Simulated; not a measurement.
# Cs_Al in AlN (P6_3mc), charge +1, part 2 of 2

Aim: the structure, spin and electronic states of Cs_Al in AlN (P6_3mc) with charge +1. The model is a cell of 72 host atoms with 1 Al taken out and 1 Cs put in.

Plane-wave PAW DFT, r2SCAN; relaxation and single points of a defect supercell at fixed charge in a uniform background.

So far: The structure; Relaxation, r2SCAN.

### Step 2. Relaxation, r2SCAN (continued)

Level of this step: plane-wave PAW DFT, r2SCAN; relaxation of all atoms of a defect supercell at fixed charge in a uniform background; PAW set soft_1.

Relaxation path:

```csv
step,energy less that of the first step (eV),largest force component (eV/Å)
1,0.0000,9.0970
2,-6.5441,4.0811
3,-8.4926,3.4726
4,-9.7791,0.6766
5,-10.0078,0.5358
6,-10.0154,0.9904
7,-10.1038,0.2764
8,-10.1156,0.0991
9,-10.1155,0.0608
10,-10.1156,0.0991
11,-10.1155,0.0608
12,-10.1165,0.0324
13,-10.1167,0.0054
```

Relaxation steps 9, 11 were tried and not accepted.

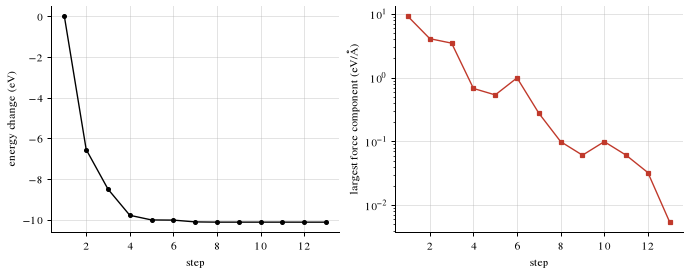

Energy and largest force along the relaxation.

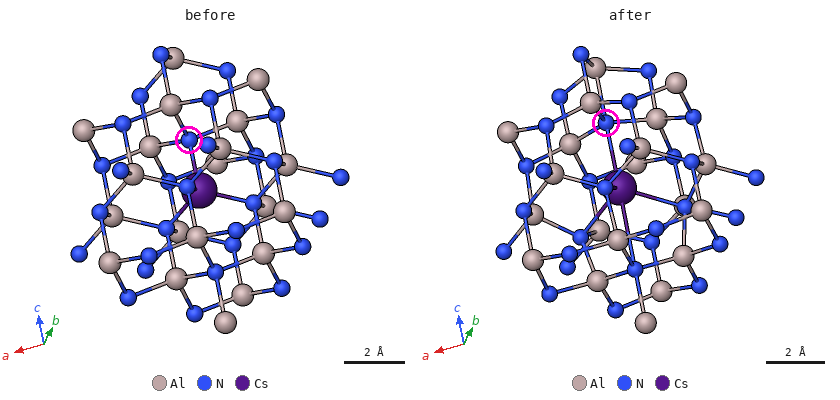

Before and after: the atoms that start within 5 Å of the centre. N40, which moves most, is ringed if it is among them.

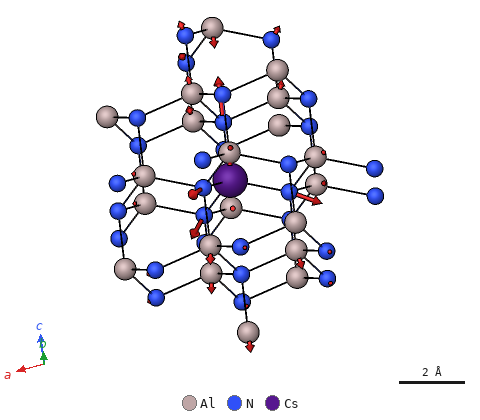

Displacements in the relaxation from the typed sites near the centre, exaggerated, the mean shift taken out; the longest in the cell stands for 0.72 Å.

The atoms that moved most (Å, from the sites as typed, ahead of the random displacement, the mean shift of all atoms taken out):

```csv
atom,dx,dy,dz,length
N40,0.001,-0.001,0.724,0.724
N43,0.004,0.441,-0.222,0.494
N11,-0.380,-0.224,-0.221,0.493
N35,0.363,-0.210,-0.220,0.473
Al38,0.000,0.000,-0.216,0.216
Al41,0.002,0.039,-0.206,0.210
Al9,-0.033,-0.021,-0.206,0.210
Al33,0.032,-0.019,-0.206,0.209
```

The largest force component ends at 0.0054 eV/Å, within the tolerance of 0.02 eV/Å. The energy fell by 10.12 eV, counted from the randomly displaced start.

Neighbours of Cs34 at the end:

```csv
atom,distance (Å)
N43,2.396
N35,2.396
N11,2.396
N40,2.552
Al45,3.171
Al13,3.172
Al42,3.173
Al10,3.174
N36,3.174
Al37,3.183
Al66,3.186
Al2,3.187
Al58,3.194
Al26,3.194
```

### Step 3. Levels and charges at this geometry

Defect states can disperse in a cell of this size, so the energy is taken again at a 2×2×2 shifted mesh, on the relaxed structure. This run also reports how far each state near the gap is spread, and the spin density at the nuclei.

The sampling is now a 2×2×2 shifted mesh.

qp1_M3.point/input.yaml reads:

```yaml
crystal:
  checkpoint: "../qp1_M3.relax.run"
  host: checkpoint
total_charge: 1
basis:
  ecutwfc: 500
  xc_grid: 2
hamiltonian:
  xc: r2scan
  pseudopotentials: { kind: paw, paw: { folder: soft_1 } }
kpoints:
  mp_grid: { grid: [2, 2, 2], shift: [0.5, 0.5, 0.5] }
magnetization:
  spin_polarized: true
  initial_magnetization: 3
  spin_locking: { lock_magnetization: hard }
scf:
  occupations: { method: fermi_dirac, width: 0.01 }
  max_iter: 80
output:
  forces: true
  eigenvalues: true
  charged_corrections:
    epsilon: [4.49, 4.49, 4.72]
    static_epsilon: [8.15, 8.15, 9.65]
    defect_position: [0.444444, 0.555556, 0.499602]
  eigenstates: { localisation: true }
  populations: true
  efg: {}
checkpoint:
  read: "../qp1_M3.relax.run"
  write: "../qp1_M3.point.run"
  compress: false
  write_wavefunctions: false
  write_every: 100000
```

On the command line:

```
dft run input.yaml --threads 4 --pin off --max-ram 15073MiB --backend cpu --events-out ev --progress --plain --runs-dir out
```

Numbers of over 12 decimals in the logs are rounded to 6 here.

Log:

```text
[...]
crystal.checkpoint: the structure is that of <dir>, a `relax` run, at its step 13: its result, under r2scan at a charge of 1 e; 72 atoms read, 0 with a starting moment; crystal.structure_sha256 for this input is
Cs: output.efg is read without spin–orbit coupling, which moves field gradients at and beside such atoms by some per cent and up to a factor of two; PAW files take it under magnetization.noncollinear and magnetization.spin_orbit
[...]
Crystal: 72 atoms, lattice volume = 748.907 Å³
Basis set: ecut = 500 eV, 18913 PW (Γ), exchange–correlation on 144×144×150 points (8 copies of the dense FFT grid, shifted against one another)
Bands: 220, of which v1, the nominal top of the filled ones, is band 147 counted from 1 (146 counted from 0)
Symmetry: 1 space group operations
[...]
k-points: 4 of 8 (time reversal used)
[...]
Stability of the state it starts from, as read at its close in the collinear treatment: not read, because the mixer in use, unlike msr1, does not test its closes by its own steps (another_mixer); its run was given moments
Starting moments: Σ|m| = 3 μB on 72 of 72 sites; this step starts from the density that it was given
[...]
SCF iter   9: F=-38567.270480 eV  HF=-38567.270480 eV  |F-HF|=3.78e-9  |Δ(HF+E_count)|=   3.55e-8  Δρ=9.25e-7 (↑9.13e-7 ↓9.25e-7)  dr2=1.73e-8  dr2_τ=2.09e-10  dr2_m=4.64e-10  M=3.000 μB ∫|m|=3.259 μB  ethr=3.41e-11  ⟨swp⟩=8.4  Hψ=5963  notcnv=0
SCF 1 converged in 9 iterations: F = -38567.270480 eV  dr2 = 1.73e-8
[...]
this state was not tested for a lower state beside it, because the mixer in use, unlike msr1, does not test its closes by its own steps (another_mixer; see scf.mixing.algorithm and scf.lower_state_search)
SCF converged after 9 iterations
Magnetization: 3.0000 μB (148.0000 up, 145.0000 down)
Absolute magnetization: 3.2592 μB (∫|ρ↑−ρ↓|, with the PAW one-centre terms)
[...]
Per-site moments (μB) at R_I (Å): [(5.6539168496779614e-5, 0.769931), (-0.000639887, 0.761484), (0.00202846, 0.772770), [... 69 left out ...]
Free energy (F): -38567.270480 eV
[...]
Internal energy: -38567.270480 eV  (E = F + TS)
E sigma→0 (E₀):  -38567.270480 eV
Fermi energy:    8.283392 (↑ 10.355456, ↓ 8.282863) eV
[...]
--- Forces (eV/Å), atoms counted from 1 ---
  atom   1  Al     0.02006774    -0.02556425    -0.01680702
  atom   2  Al    -0.07469891    -0.00908436    -0.03811231
  [... 8 atoms left out ...]
  atom  11  N      0.01177807     0.03864960    -0.02212044
  [... 14 atoms left out ...]
  atom  26  Al    -0.02911732     0.01364008    -0.02389403
  [... 7 atoms left out ...]
  atom  34  Cs     0.02030763    -0.01581419     0.06043750
  atom  35  N      0.06954046    -0.03761466     0.01262034
  atom  36  N     -0.05231041     0.03304250     0.01131440
  [... 3 atoms left out ...]
  atom  40  N     -0.03792008     0.02350978     0.08035793
  [... 1 atom left out ...]
  atom  42  Al    -0.03001073     0.00673127    -0.02141919
  atom  43  N     -0.02987823    -0.02560593    -0.02065585
  [... 14 atoms left out ...]
  atom  58  Al    -0.02642297     0.01443425    -0.02364089
  [... 7 atoms left out ...]
  atom  66  Al    -0.02653231     0.06770379    -0.03648403
  [... 6 atoms left out ...]
  max |Σ_I F_I| component: 3.55e-2 eV/Å
--- PAW observables at the nuclei: V_zz in 10²¹ V/m², potentials from the cell's mean, atoms counted from 1 ---
  [... 20 lines on atoms farther from the defect left out ...]
  atom  11  N  V_zz =    +8.686634   η = 0.0272   by run symmetry: allowed
            electrostatic potential = -516.403814 V   contact ρ = 1414.385539 e/Å³   contact ρ_s (e/Å³): all electrons +0.781114, valence +1.656013
  [... 28 lines on atoms farther from the defect left out ...]
  atom  26  Al V_zz =    -1.405791   η = 0.7165   by run symmetry: allowed
[...]
atom  34  Cs V_zz =   -26.456859   η = 0.0252   by run symmetry: allowed
[...]
atom  35  N  V_zz =    +8.722543   η = 0.0252   by run symmetry: allowed
[...]
atom  36  N  V_zz =    +0.139959   η = 0.4623   by run symmetry: allowed
[...]
atom  40  N  V_zz =    -2.280751   η = 0.0171   by run symmetry: allowed
[...]
atom  42  Al V_zz =    -1.409750   η = 0.6796   by run symmetry: allowed
[...]
atom  43  N  V_zz =    +8.681097   η = 0.0269   by run symmetry: allowed
[...]
atom  58  Al V_zz =    -1.405294   η = 0.7192   by run symmetry: allowed
[...]
atom  66  Al V_zz =    -1.416467   η = 0.7681   by run symmetry: allowed
[...]
F Makov-Payne    = n/a  (the rows are of the electrons' constant alone; dft place-levels tells what screens the charge)
[...]
--- Band table (eV; the first three rows and the last of 8) ---
[...]
[... further k-points left out ...]
--- Löwdin populations: 72 sites ---
  site symbol       q [e]    m [muB]
     0     Al      1.8456    -0.0002
     1     Al      1.8954    -0.0158
  [... 8 atoms left out ...]
    10      N      5.8278     0.8190
  [... 14 atoms left out ...]
    25     Al      1.8944    -0.0162
  [... 7 atoms left out ...]
    33     Cs      7.5477     0.2302
    34      N      5.8272     0.8208
    35      N      6.0483     0.0119
  [... 3 atoms left out ...]
    39      N      6.1268     0.0516
  [... 1 atom left out ...]
    41     Al      1.8964    -0.0160
    42      N      5.8281     0.8186
  [... 14 atoms left out ...]
    57     Al      1.8945    -0.0162
  [... 7 atoms left out ...]
    65     Al      1.8955    -0.0157
  [... 6 atoms left out ...]
  spilling = 0.008739 (of n_electrons = 293.000000)
```

The job ended after 3.1 min (4 threads of Arm Neoverse V1, shared host; peak memory 4.6 GiB; 12 min of CPU time).

In the SCF lines HF is the Harris–Foulkes energy and dr2 the Hartree energy of the density residual, in eV; the loop may stop once dr2 is under the threshold and the program's other checks hold. Hψ counts applications of the Hamiltonian.

Under r2SCAN at a 2×2×2 shifted mesh the largest force component on this structure is 0.08 eV/Å.

States next to the filling edge at the first k-point, on the run's own zero (eigenstates.tsv). The participation number counts the atoms that a state is spread over, of 72; bands count from 0.

```csv
spin,band,energy (eV),occupation,participation,largest share on,share
down,139,6.847,1.00,37.3,N40,0.05
down,140,6.895,1.00,38.3,N12,0.06
down,141,6.953,1.00,34.0,N47,0.07
down,142,7.016,1.00,20.8,N39,0.13
down,143,7.070,1.00,29.0,N36,0.12
down,144,7.990,1.00,4.5,N40,0.45
down,145,8.722,0.00,6.2,N35,0.27
down,146,9.154,0.00,6.8,N43,0.24
down,147,9.245,0.00,6.7,N11,0.22
down,148,13.098,0.00,48.1,Cs34,0.06
down,149,13.241,0.00,47.5,Cs34,0.06
up,142,6.867,1.00,41.8,N7,0.04
up,143,6.925,1.00,38.7,N39,0.06
up,144,6.964,1.00,28.6,N47,0.08
up,145,7.027,1.00,34.1,N36,0.09
up,146,7.099,1.00,18.6,N35,0.10
up,147,7.968,1.00,4.4,N40,0.45
up,148,13.054,0.00,40.7,Cs34,0.08
up,149,13.187,0.00,47.0,Cs34,0.05
up,150,13.236,0.00,43.6,Cs34,0.07
up,151,13.347,0.00,53.4,Cs34,0.05
up,152,13.433,0.00,54.8,Cs34,0.07
```

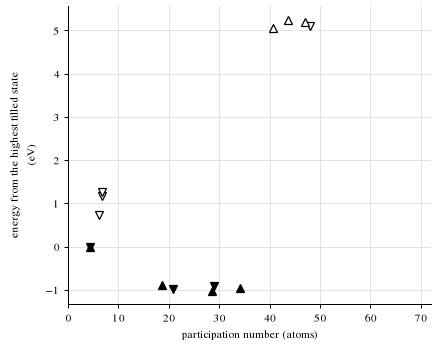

States next to the filling edge at the first k-point: energy against spread. Filled marks are occupied, open marks empty; triangles up and down are the spins.

Under r2SCAN at the first k-point of a 2×2×2 shifted mesh, the highest filled state is spin down, spread over 4 of 72 atoms, and the lowest empty one, 0.73 eV above it, is spin down, spread over 6 of 72 atoms.

Valence electrons by atom (Löwdin), nearest atoms first, with the excess over far atoms of the same element, which can also hold differences between inequivalent host sites (the log counts sites from 0):

```csv
atom,distance from the centre (Å),electrons,excess
Cs34,0.07,7.548,-
N35,2.36,5.827,-0.240
N43,2.38,5.828,-0.239
N11,2.38,5.828,-0.240
N40,2.62,6.127,0.059
N36,3.10,6.048,-0.019
Al58,3.18,1.894,0.045
Al26,3.18,1.894,0.045
```

The largest moments in the atoms' spheres: N35 0.58, N11 0.57, N43 0.57, Cs34 0.20, N51 0.07, N27 0.07 μB.

Contact couplings A = (2/3) μ0 ge μB gN μN ρs / (2S h), for each element's most abundant magnetic isotope:

```csv
atom,isotope,distance from the centre (Å),contact spin density (e/Å³),A (MHz)
Cs34,133Cs,0.07,12.7,369.2
N35,14N,2.36,0.786,12.5
N11,14N,2.38,0.781,12.5
N43,14N,2.38,0.781,12.5
Al33,27Al,3.26,-0.114,-6.6
Al26,27Al,3.18,-0.113,-6.5
Al58,27Al,3.18,-0.113,-6.5
Al10,27Al,3.19,-0.112,-6.4
Al42,27Al,3.19,-0.112,-6.4
Al9,27Al,3.26,-0.110,-6.3
```

From the caveats of place-levels on the r2SCAN run of this state at a 2×2×2 shifted mesh, each cut to its opening words:

- charge +1 (3 μB): it parts from the run at its places by a charge that spreads by about 1.4 Å along one vector (1.4 Å or more is wide), by its potential at epsilon [4.49, 4.49, [...]
- charge +1 (3 μB): its alignment with the host at atomic sites is doubtful: the mean over the far sites moves by -0.0914 eV from their farther parts to their nearer, more than [...]
- charge +1 (3 μB): its displacements don't fall off away from the defect: farther atoms stand 0.038 Å off the host's places
- charge +1 (3 μB): flagged: stability check not made

### Step 4. Summary of results

| Item | Value |
| --- | --- |
| charge | +1 |
| total moment | 3.00 μB, locked in the input |
| energy gained in the first finished relaxation of this state as set up | 10.12 eV, from the randomly displaced start |
| largest displacement from the ideal sites | 0.72 Å |
| neighbours of Cs34 | N 2.40, N 2.40, N 2.40, N 2.55, Al 3.17, Al 3.17, Al 3.17, Al 3.17, N 3.17, Al 3.18, Al 3.19, Al 3.19, Al 3.19, Al 3.19 Å |
| correction by place-levels, image charge and alignment (r2SCAN) | 0.60 eV |
| move of Cs34 off its site | 0.07 Å |
| highest filled state at the first k-point | spin down, spread over 4 of 72 atoms |
| lowest empty state at the first k-point | 0.73 eV above it, spin down, spread over 6 of 72 atoms |
| largest moment in an atom's sphere | 0.58 μB on N35; 2 others come within a tenth of that |
| largest contact hyperfine coupling | 369 MHz (133Cs, Cs34) |

At charge +1 the cell relaxes by 10.12 eV from its start (a figure that depends in part on that start) in its first finished relaxation; after the last one (r2SCAN) atoms stand up to 0.72 Å from the ideal sites; at the first k-point the highest filled state is spread over 4 of 72 atoms and the lowest empty one lies 0.73 eV above it. place-levels (r2SCAN) holds charge +1 at 1 μB (lowest) and 3 μB (0.01 eV over the lowest), and puts (+1/0) at 1.03 eV above the valence top, with a gap of 4.88 eV. The energy fell by 10.117 eV from the randomly displaced start; against the sites as typed, N40 ends farthest off, by 0.72 Å, once the mean shift is taken out. What this leaves open: r2SCAN makes the gap too small and tends to spread out bound carriers; spin–orbit coupling, which can matter with heavy atoms, is left out.

[Logs are printed without paths, hosts, clocks, repeated set-up lines and the standing remarks that a program may print on its own settings, such as how far it seeks lower states.]

[Hosts, paths, dates, database ids (printed as entryN), source tags and the programs' standing remarks are cut or masked in the printed files.]

[A defect's name tells the site on which it was built; relaxed atoms can leave that site.]

[For some hosts the program warned that the k-mesh of the response run may be too coarse for force constants and the static dielectric constant; such warnings are not shown here.]
